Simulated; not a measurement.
**CH$_{3}$F$_{3}$: geometry relaxation**

- system: CH$_{3}$F$_{3}$
- method: RKS PBE-D4/def2-SVP

Figures and captions count atoms from 1; the log counts them from 0 in places.

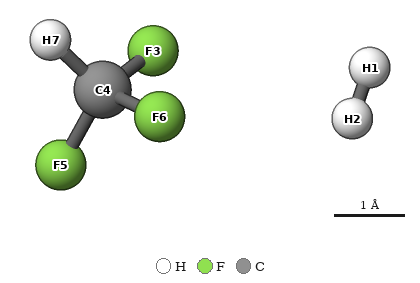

Fig. 1: The input geometry (ball-and-stick view, seen at a tilt; atoms are numbered from 1 in the order of the input).

**Input file**
```yaml
crystal:
  periodic: [false, false, false]
  atoms:
    - {symbol: H, position_ang: [0.382500, -0.346200, -2.716100]}
    - {symbol: H, position_ang: [0.064600, 0.332600, -2.498600]}
    - {symbol: F, position_ang: [1.037400, -0.335400, 0.468900]}
    - {symbol: C, position_ang: [-0.103200, -0.039700, 1.080400]}
    - {symbol: F, position_ang: [0.040800, 1.130500, 1.694800]}
    - {symbol: F, position_ang: [-1.054300, 0.085200, 0.162900]}
    - {symbol: H, position_ang: [-0.367800, -0.826900, 1.807800]}
basis:
  gaussian: {orbitals: def2-SVP}
hamiltonian: {xc: pbe, dispersion: d4}
relax: {f_tol: 0.03, max_steps: 250}
```

Run on 4 threads of Arm Neoverse V1, 23 GiB of memory available, shared host.

Run as:
```bash
dft run in.yaml --threads 4 --pin off --events-out ev --progress --plain --max-ram 9574MiB
```

**Output**
```
Functional definition: PBE
  name "PBE"
  cite "Perdew, Burke & Ernzerhof, Phys. Rev. Lett. 77, 3865 (1996) doi:10.1103/PhysRevLett.77.3865"
  parent pbe
  parameter kappa = 0.804
  parameter beta = 0.06672455060314922
  exchange = pbe_x(kappa = kappa, mu = beta*pi^2/3)
  correlation = pbe_c(beta = beta)
776 factors; their error is unknown
mean field evaluation 1: about -9217.9344 eV, gradient 3.3e1 eV
mean field evaluation 2: about -9216.4811 eV, gradient 4.8e1 eV
mean field evaluation 4: about -9219.6179 eV, gradient 1.3e0 eV
mean field evaluation 8: about -9219.5711 eV, gradient 3.7e-2 eV
mean field -9219.57108081 eV, -338.8129879699 hartree, gradient 5.1e-5 eV, S^2 0.000000; 0 other end points of the search recorded, 0 dependent functions left out
the calculation of the forces begins
reference -9219.57110377 eV, -338.8129888137 hartree; 18, 18 occupied and 53, 53 virtual orbitals, 776 factors
relax step   1: F+E_penalty+E_count = -9219.63122997 eV  Δ(F+E_penalty+E_count) = +0.000e0 eV  max|allowed force component| = 7.556e-1 eV/Å  Δτ_max = 0.0000 Å  (21 SCF iters, accepted)
these checks for a lower state are left out or cut short: starts, cluster_reference, orbital_swaps, neighbouring_geometries, increment
776 factors; their error is unknown
mean field evaluation 16: about -9219.5957 eV, gradient 1.2e-1 eV
mean field -9219.59570896 eV, -338.8138930378 hartree, gradient 6.7e-6 eV, S^2 0.000000; 0 other end points of the search recorded, 0 dependent functions left out
[... from here on the field's lines of each further geometry are left out, up to the last ...]
relax step   2: F+E_penalty+E_count = -9219.65608824 eV  Δ(F+E_penalty+E_count) = -2.486e-2 eV  max|allowed force component| = 2.873e-1 eV/Å  Δτ_max = 0.0420 Å  (26 SCF iters, accepted)
relax step   3: F+E_penalty+E_count = -9219.66261519 eV  Δ(F+E_penalty+E_count) = -6.527e-3 eV  max|allowed force component| = 1.383e-1 eV/Å  Δτ_max = 0.0452 Å  (27 SCF iters, accepted)
relax step   4: F+E_penalty+E_count = -9219.66984891 eV  Δ(F+E_penalty+E_count) = -7.234e-3 eV  max|allowed force component| = 3.650e-1 eV/Å  Δτ_max = 0.1382 Å  (26 SCF iters, accepted)
relax step   5: F+E_penalty+E_count = -9219.67265051 eV  Δ(F+E_penalty+E_count) = -2.802e-3 eV  max|allowed force component| = 3.521e-1 eV/Å  Δτ_max = 0.0413 Å  (29 SCF iters, accepted)
relax step   6: F+E_penalty+E_count = -9219.67712564 eV  Δ(F+E_penalty+E_count) = -4.475e-3 eV  max|allowed force component| = 2.863e-1 eV/Å  Δτ_max = 0.0702 Å  (27 SCF iters, accepted)
relax step   7: F+E_penalty+E_count = -9219.67733429 eV  Δ(F+E_penalty+E_count) = -2.087e-4 eV  max|allowed force component| = 3.714e-1 eV/Å  Δτ_max = 0.0197 Å  (26 SCF iters, accepted)
relax step   8: F+E_penalty+E_count = -9219.68126551 eV  Δ(F+E_penalty+E_count) = -3.931e-3 eV  max|allowed force component| = 2.893e-1 eV/Å  Δτ_max = 0.0482 Å  (27 SCF iters, accepted)
relax step   9: F+E_penalty+E_count = -9219.60804983 eV  Δ(F+E_penalty+E_count) = +7.322e-2 eV  max|allowed force component| = 1.906e0 eV/Å  Δτ_max = 0.1922 Å  (27 SCF iters, rejected (line search))
relax step  10: F+E_penalty+E_count = -9219.68701770 eV  Δ(F+E_penalty+E_count) = -5.752e-3 eV  max|allowed force component| = 1.110e-1 eV/Å  Δτ_max = 0.0938 Å  (27 SCF iters, accepted)
relax step  11: F+E_penalty+E_count = -9219.68771996 eV  Δ(F+E_penalty+E_count) = -7.023e-4 eV  max|allowed force component| = 9.234e-2 eV/Å  Δτ_max = 0.0222 Å  (26 SCF iters, accepted)
relax step  12: F+E_penalty+E_count = -9219.69151858 eV  Δ(F+E_penalty+E_count) = -3.799e-3 eV  max|allowed force component| = 2.401e-2 eV/Å  Δτ_max = 0.1008 Å  (26 SCF iters, accepted)
relax step  13: F+E_penalty+E_count = -9219.51609967 eV  Δ(F+E_penalty+E_count) = +1.754e-1 eV  max|allowed force component| = 2.605e0 eV/Å  Δτ_max = 0.1959 Å  (25 SCF iters, rejected (line search))
relax step  14: F+E_penalty+E_count = -9219.69169227 eV  Δ(F+E_penalty+E_count) = -1.737e-4 eV  max|allowed force component| = 1.777e-2 eV/Å  Δτ_max = 0.0126 Å  (27 SCF iters, accepted)
relax step  15: F+E_penalty+E_count = -9219.69188893 eV  Δ(F+E_penalty+E_count) = -1.967e-4 eV  max|allowed force component| = 8.515e-2 eV/Å  Δτ_max = 0.0425 Å  (25 SCF iters, accepted)
relax step  16: F+E_penalty+E_count = -9219.69213961 eV  Δ(F+E_penalty+E_count) = -2.507e-4 eV  max|allowed force component| = 3.609e-2 eV/Å  Δτ_max = 0.0110 Å  (21 SCF iters, accepted)
relax step  17: F+E_penalty+E_count = -9219.69233089 eV  Δ(F+E_penalty+E_count) = -1.913e-4 eV  max|allowed force component| = 2.421e-2 eV/Å  Δτ_max = 0.0197 Å  (27 SCF iters, accepted)
the calculation of the forces begins
reference -9219.63188006 eV, -338.8152223012 hartree; 18, 18 occupied and 53, 53 virtual orbitals, 776 factors
relax step  18: F+E_penalty+E_count = -9219.69252050 eV  Δ(F+E_penalty+E_count) = -1.896e-4 eV  max|allowed force component| = 2.349e-2 eV/Å  Δτ_max = 0.0384 Å  (25 SCF iters, accepted)
```

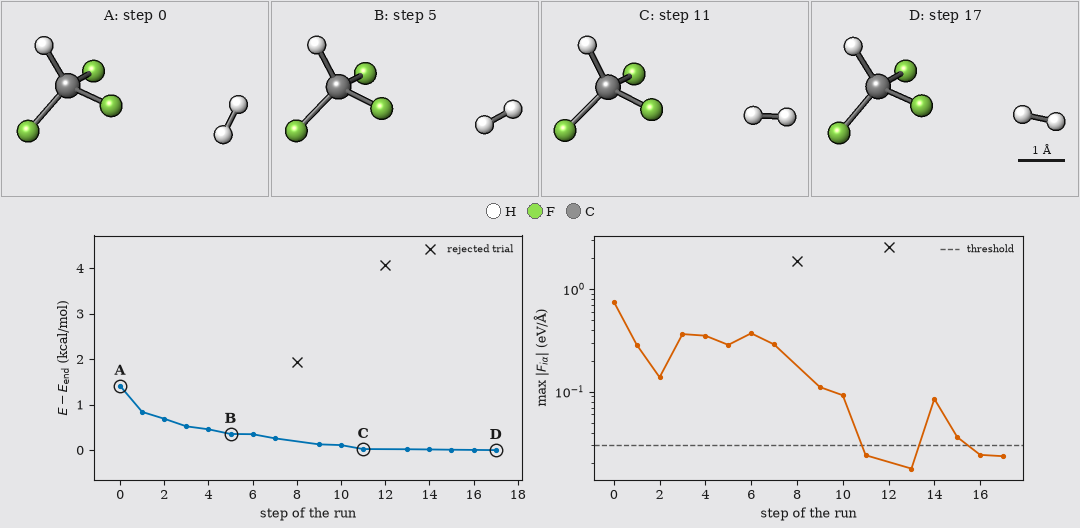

Fig. 2: Frames of the relaxation (ball-and-stick view, seen at a tilt) above the curves, on which the letters mark them (the first geometry is step 0 here and step 1 in the log).

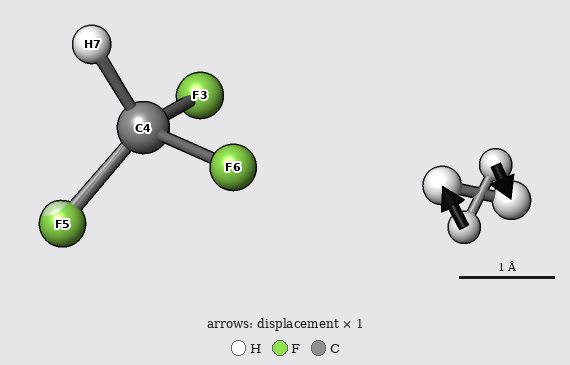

Fig. 3: Start (faint) and end (solid) with the displacements as black arrows, at true length (ball-and-stick view, seen at a tilt). The two geometries are laid on each other by the best rigid fit. The atom that moves furthest after the best rigid fit is H2 (0.50 Å). Largest moves by element: H 0.50 Å, F 0.05 Å, C 0.02 Å. Among the contacts that change: C4–F6 1.327 → 1.346 Å, C4–F5 1.330 → 1.344 Å, H1–H2 0.780 → 0.768 Å, C4–H7 1.104 → 1.114 Å. The energy falls by 1.41 kcal/mol in 17 geometry steps. The largest force component goes from 0.76 to 0.023 eV/Å. The line search rejected the trial steps at points 8, 12 (counted from 0) and went back. (Atoms are counted from 1 in the order of the input.)

```
776 factors; their error is unknown
mean field -9219.63185784 eV, -338.8152214846 hartree, gradient 2.6e-5 eV, S^2 0.000000; 1 other end points of the search recorded, 0 dependent functions left out
the calculation of the forces begins
reference -9219.63188006 eV, -338.8152223012 hartree; 18, 18 occupied and 53, 53 virtual orbitals, 776 factors
Total energy: -9219.69254272 eV, -338.8174516128 hartree
Atom 0 at     0.306901    -0.034074    -2.950267 Å, force    -0.001071    -0.000759     0.011729 eV/Å
Atom 1 at     0.204848    -0.045444    -2.188684 Å, force     0.001735     0.002056    -0.011802 eV/Å
Atom 2 at     1.022456    -0.352171     0.429187 Å, force    -0.001135    -0.002815     0.006572 eV/Å
Atom 3 at    -0.114953    -0.022535     1.068227 Å, force     0.000071     0.018424     0.001930 eV/Å
Atom 4 at     0.052578     1.172218     1.660418 Å, force    -0.004795    -0.023493    -0.012035 eV/Å
Atom 5 at    -1.100195     0.080714     0.156302 Å, force     0.000193     0.001034     0.007627 eV/Å
Atom 6 at    -0.371634    -0.798608     1.824918 Å, force     0.005002     0.005553    -0.004022 eV/Å
Dipole moment:    -0.069777    -0.197660     0.240517 e Å
```

**Trajectory as extended XYZ (Å, eV, eV/Å), 18 frames, from step=1 to step=18**
```
7
Properties=species:S:1:pos:R:3:forces:R:3 step=1 energy=-9219.63123
H     0.3825   -0.3462   -2.7161   -0.1564   0.3639   0.0894
H     0.0646    0.3326   -2.4986    0.1585  -0.3718  -0.0839
F     1.0374   -0.3354    0.4689    0.7556  -0.2953  -0.3566
C    -0.1032   -0.0397    1.0804   -0.0190  -0.1021   0.2163
F     0.0408    1.1305    1.6948    0.0736   0.6859   0.4916
F    -1.0543    0.0852    0.1629   -0.7171  -0.0064  -0.5981
H    -0.3678   -0.8269    1.8078   -0.0952  -0.2742   0.2414
7
Properties=species:S:1:pos:R:3:forces:R:3 step=2 energy=-9219.65609
H     0.3831   -0.3370   -2.7024    0.0096   0.0127  -0.0293
H     0.0613    0.3167   -2.4599   -0.0067  -0.0215   0.0297
F     1.0466   -0.3380    0.4534    0.2873  -0.0922  -0.1511
C    -0.1019   -0.0360    1.0684   -0.0208  -0.1160   0.1819
F     0.0432    1.1378    1.6957    0.0322   0.2618   0.1632
F    -1.0636    0.0882    0.1468   -0.2750   0.0202  -0.2483
H    -0.3687   -0.8315    1.7981   -0.0265  -0.0650   0.0539
7
Properties=species:S:1:pos:R:3:forces:R:3 step=3 energy=-9219.66261
H     0.3952   -0.3268   -2.7356   -0.0546   0.1280   0.0219
H     0.0531    0.2910   -2.4236    0.0569  -0.1383  -0.0216
F     1.0503   -0.3353    0.4467   -0.0139   0.0098  -0.0011
C    -0.1025   -0.0332    1.0684    0.0135  -0.0151   0.0436
F     0.0456    1.1416    1.7064   -0.0010  -0.0138  -0.0131
F    -1.0709    0.0982    0.1435   -0.0021   0.0104  -0.0106
H    -0.3709   -0.8355    1.7944    0.0012   0.0190  -0.0191
7
Properties=species:S:1:pos:R:3:forces:R:3 step=4 energy=-9219.66985
H     0.3778   -0.2938   -2.8687    0.1683  -0.2952  -0.3528
H     0.1133    0.2064   -2.3699   -0.1707   0.2832   0.3650
F     1.0324   -0.3036    0.4339    0.0161   0.0064  -0.0360
C    -0.1091   -0.0238    1.0837   -0.0435  -0.0012   0.0387
F     0.0435    1.1348    1.7474    0.0073   0.0192  -0.0004
F    -1.0972    0.1241    0.1809    0.0240   0.0118  -0.0324
H    -0.3608   -0.8440    1.7926   -0.0016  -0.0242   0.0179
7
Properties=species:S:1:pos:R:3:forces:R:3 step=5 energy=-9219.67265
H     0.3752   -0.2829   -2.8576    0.1551  -0.2536  -0.3459
H     0.1100    0.1902   -2.3321   -0.1568   0.2416   0.3521
F     1.0348   -0.3023    0.4262    0.0103   0.0053  -0.0266
C    -0.1081   -0.0228    1.0742   -0.0331   0.0042   0.0342
F     0.0440    1.1349    1.7398    0.0037   0.0083  -0.0019
F    -1.0936    0.1276    0.1686    0.0215   0.0100  -0.0249
H    -0.3622   -0.8445    1.7810   -0.0008  -0.0158   0.0130
7
Properties=species:S:1:pos:R:3:forces:R:3 step=6 energy=-9219.67713
H     0.3651   -0.2688   -2.8338    0.1147  -0.1616  -0.2863
H     0.0985    0.1613   -2.2691   -0.1147   0.1500   0.2798
F     1.0461   -0.2946    0.4197    0.0039   0.0014  -0.0076
C    -0.1046   -0.0203    1.0569   -0.0083   0.0087   0.0183
F     0.0404    1.1316    1.7341   -0.0025   0.0004  -0.0008
F    -1.0777    0.1393    0.1391    0.0098   0.0071  -0.0076
H    -0.3678   -0.8484    1.7532   -0.0031  -0.0060   0.0042
7
Properties=species:S:1:pos:R:3:forces:R:3 step=7 energy=-9219.67733
H     0.3614   -0.2678   -2.8413    0.1460  -0.2108  -0.3714
H     0.1033    0.1434   -2.2625   -0.1461   0.1998   0.3653
F     1.0465   -0.2830    0.4175    0.0159  -0.0024  -0.0206
C    -0.1049   -0.0173    1.0565   -0.0037   0.0060   0.0187
F     0.0385    1.1261    1.7471   -0.0002   0.0258   0.0139
F    -1.0773    0.1519    0.1405   -0.0026   0.0087  -0.0268
H    -0.3675   -0.8533    1.7423   -0.0093  -0.0271   0.0209
7
Properties=species:S:1:pos:R:3:forces:R:3 step=8 energy=-9219.68127
H     0.3499   -0.2488   -2.8396    0.1005  -0.1238  -0.2893
H     0.0975    0.1154   -2.2237   -0.0988   0.1138   0.2752
F     1.0572   -0.2804    0.4225    0.0052  -0.0010  -0.0101
C    -0.1020   -0.0156    1.0484    0.0061   0.0091   0.0216
F     0.0340    1.1257    1.7444   -0.0040   0.0099   0.0042
F    -1.0625    0.1576    0.1200   -0.0016   0.0079  -0.0138
H    -0.3741   -0.8539    1.7282   -0.0074  -0.0159   0.0123
7
Properties=species:S:1:pos:R:3:forces:R:3 step=9 energy=-9219.60805 accepted=F
H     0.3316   -0.1359   -2.9942   -0.4856   0.2111   1.9034
H     0.1267   -0.0468   -2.1796    0.4868  -0.2087  -1.9056
F     1.0590   -0.2680    0.4509    0.0115  -0.0125  -0.0190
C    -0.1046   -0.0062    1.0706   -0.0195   0.0391   0.0209
F     0.0289    1.1282    1.7784   -0.0038  -0.0133  -0.0022
F    -1.0563    0.1799    0.1348    0.0117  -0.0104  -0.0056
H    -0.3853   -0.8510    1.7393   -0.0011  -0.0053   0.0082
7
Properties=species:S:1:pos:R:3:forces:R:3 step=10 energy=-9219.68702
H     0.3399   -0.2191   -2.9281   -0.0491   0.0753   0.1110
H     0.1122    0.0637   -2.2464    0.0493  -0.0815  -0.1076
F     1.0606   -0.2719    0.4510    0.0073  -0.0050  -0.0107
C    -0.1032   -0.0115    1.0707   -0.0027   0.0146   0.0053
F     0.0275    1.1250    1.7753   -0.0028   0.0028   0.0057
F    -1.0559    0.1689    0.1353    0.0012   0.0006  -0.0116
H    -0.3810   -0.8550    1.7422   -0.0032  -0.0068   0.0079
7
Properties=species:S:1:pos:R:3:forces:R:3 step=11 energy=-9219.68772
H     0.3353   -0.2179   -2.9183   -0.0420   0.0625   0.0914
H     0.1089    0.0486   -2.2305    0.0430  -0.0680  -0.0923
F     1.0658   -0.2631    0.4503    0.0105  -0.0055  -0.0143
C    -0.1019   -0.0089    1.0650    0.0091   0.0089   0.0100
F     0.0239    1.1208    1.7808   -0.0049   0.0145   0.0080
F    -1.0490    0.1788    0.1258   -0.0086   0.0065  -0.0198
H    -0.3830   -0.8583    1.7269   -0.0072  -0.0189   0.0171
7
Properties=species:S:1:pos:R:3:forces:R:3 step=12 energy=-9219.69152
H     0.3093   -0.1355   -2.9466   -0.0026   0.0058  -0.0058
H     0.1566   -0.0350   -2.2006    0.0039  -0.0051   0.0041
F     1.0552   -0.2746    0.4429    0.0126  -0.0044   0.0095
C    -0.1060   -0.0078    1.0665   -0.0158   0.0074  -0.0240
F     0.0278    1.1334    1.7622    0.0041  -0.0030   0.0026
F    -1.0601    0.1664    0.1312   -0.0057  -0.0027   0.0084
H    -0.3828   -0.8468    1.7445    0.0036   0.0020   0.0052
7
Properties=species:S:1:pos:R:3:forces:R:3 step=13 energy=-9219.51610 accepted=F
H     0.2540    0.0328   -3.0100    0.0275  -0.7224   2.6009
H     0.2600   -0.1959   -2.1580   -0.0237   0.7333  -2.6046
F     1.0313   -0.3036    0.4318   -0.0052   0.0034   0.0704
C    -0.1151   -0.0076    1.0739   -0.0800   0.0250  -0.0857
F     0.0379    1.1606    1.7227    0.0071  -0.0983  -0.0433
F    -1.0867    0.1351    0.1494    0.0379  -0.0139   0.1105
H    -0.3814   -0.8214    1.7903    0.0362   0.0728  -0.0482
7
Properties=species:S:1:pos:R:3:forces:R:3 step=14 energy=-9219.69169
H     0.3074   -0.1264   -2.9546   -0.0022   0.0058  -0.0028
H     0.1643   -0.0340   -2.2056    0.0031  -0.0052   0.0034
F     1.0520   -0.2830    0.4447    0.0062  -0.0019   0.0057
C    -0.1072   -0.0095    1.0693   -0.0178   0.0045  -0.0141
F     0.0301    1.1379    1.7545    0.0029  -0.0057  -0.0028
F    -1.0644    0.1571    0.1357    0.0042  -0.0032   0.0112
H    -0.3822   -0.8420    1.7562    0.0036   0.0057  -0.0008
7
Properties=species:S:1:pos:R:3:forces:R:3 step=15 energy=-9219.69189
H     0.3003   -0.0892   -2.9712   -0.0116   0.0105   0.0852
H     0.1907   -0.0332   -2.2104    0.0118  -0.0101  -0.0807
F     1.0407   -0.3149    0.4462   -0.0272   0.0106   0.0064
C    -0.1111   -0.0155    1.0743   -0.0184   0.0023   0.0284
F     0.0390    1.1547    1.7196   -0.0085  -0.0485  -0.0407
F    -1.0798    0.1219    0.1473    0.0444  -0.0007   0.0373
H    -0.3797   -0.8236    1.7945    0.0096   0.0361  -0.0359
7
Properties=species:S:1:pos:R:3:forces:R:3 step=16 energy=-9219.69214
H     0.3006   -0.0835   -2.9619   -0.0030   0.0044   0.0237
H     0.1894   -0.0384   -2.2025    0.0036  -0.0037  -0.0217
F     1.0403   -0.3158    0.4425   -0.0168   0.0052   0.0039
C    -0.1109   -0.0157    1.0711   -0.0157   0.0082   0.0207
F     0.0397    1.1551    1.7144   -0.0059  -0.0361  -0.0293
F    -1.0798    0.1209    0.1447    0.0308  -0.0020   0.0269
H    -0.3792   -0.8225    1.7919    0.0070   0.0239  -0.0243
7
Properties=species:S:1:pos:R:3:forces:R:3 step=17 energy=-9219.69233
H     0.3019   -0.0665   -2.9534    0.0009   0.0014  -0.0029
H     0.1934   -0.0427   -2.1934   -0.0001  -0.0002   0.0027
F     1.0351   -0.3268    0.4366   -0.0056  -0.0006   0.0024
C    -0.1119   -0.0178    1.0683   -0.0090   0.0152   0.0121
F     0.0438    1.1604    1.6959   -0.0038  -0.0242  -0.0171
F    -1.0855    0.1086    0.1461    0.0131  -0.0019   0.0139
H    -0.3769   -0.8152    1.7999    0.0046   0.0104  -0.0111
7
Properties=species:S:1:pos:R:3:forces:R:3 step=18 energy=-9219.69252
H     0.3069   -0.0341   -2.9503   -0.0011  -0.0008   0.0117
H     0.2048   -0.0454   -2.1887    0.0017   0.0021  -0.0118
F     1.0225   -0.3522    0.4292   -0.0011  -0.0028   0.0066
C    -0.1150   -0.0225    1.0682    0.0001   0.0184   0.0019
F     0.0526    1.1722    1.6604   -0.0048  -0.0235  -0.0120
F    -1.1002    0.0807    0.1563    0.0002   0.0010   0.0076
H    -0.3716   -0.7986    1.8249    0.0050   0.0056  -0.0040
```

**Results in brief**

- outcome: converged
- total energy: −9219.6925 eV
- mean-field energy: −9219.6319 eV
- dispersion energy: −0.0607 eV
- SCF solution under orbital rotations: stable
- largest force (length of the vector) at the end: 0.027 eV/Å
- dipole moment: 1.53 D
- wall time: 8.5 s (CPU time 29 s)
- peak memory: 0.13 GiB
